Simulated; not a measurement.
# Si: band gap under strain

Si in the cubic space group Fd3̄m, a = 5.444 Å. The plane perpendicular to [001] was stretched or squeezed and the cell left free along [001], as in a thin film on a substrate; bands by the unnamed code with r²SCAN. The gap is that between the band edges, searched over the whole zone.

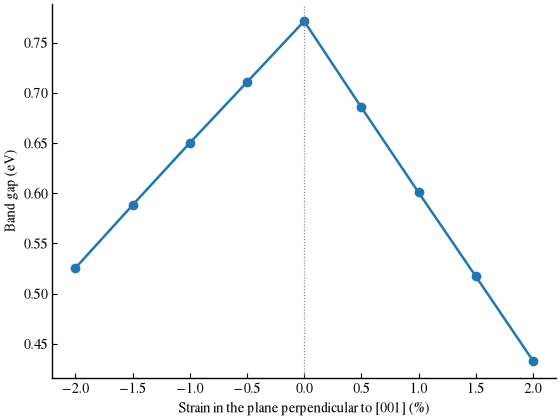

The gap is widest in the unstrained crystal, 0.77 eV, and narrows whichever way it is strained, by about 122 meV per percent of compression and 172 meV per percent of stretching at first. Such a kink is the mark of degenerate band edges: strain makes directions of the cubic crystal unequal, the levels or valleys part, and the one that moves into the gap sets it. r²SCAN as a rule gives gaps that are too small; their change with strain is more reliable.

The crystal structure behind this run, an ordinary form of Si, was measured under non-ambient conditions.

Unless a measurement is named, the values are calculated.

Measured cost of this study's runs, whether or not they are used above (unnamed code, r2SCAN, Si, 2 atoms, cutoff 500 eV), all on 4 threads of Intel Xeon at 2.50GHz (Skylake/Cascade Lake), shared host:

| run | k-mesh | dense mesh | runs | wall time |
| --- | --- | --- | --- | --- |
| SCF | 6×6×6 | – | 1 | 2.8 s |
| cell relaxation | 8×8×8 | – | 2 | 8.2 to 12 s each |
| SCF | 8×8×8 | – | 12 | 3.3 to 6 s each |
| SCF, dense-mesh levels and bands, from a saved state | 8×8×8 | 14×14×14 | 1 | 6.1 s |
| SCF and states at listed k-points, from a saved state | 8×8×8 | – | 24 | 3 to 8.4 s each |
| SCF, dense-mesh levels and bands, from a saved state | 8×8×8 | 12×12×12 | 8 | 5.8 to 9 s each |

Each time is that of one step. Some steps read the files of earlier runs, which need not all be listed here.
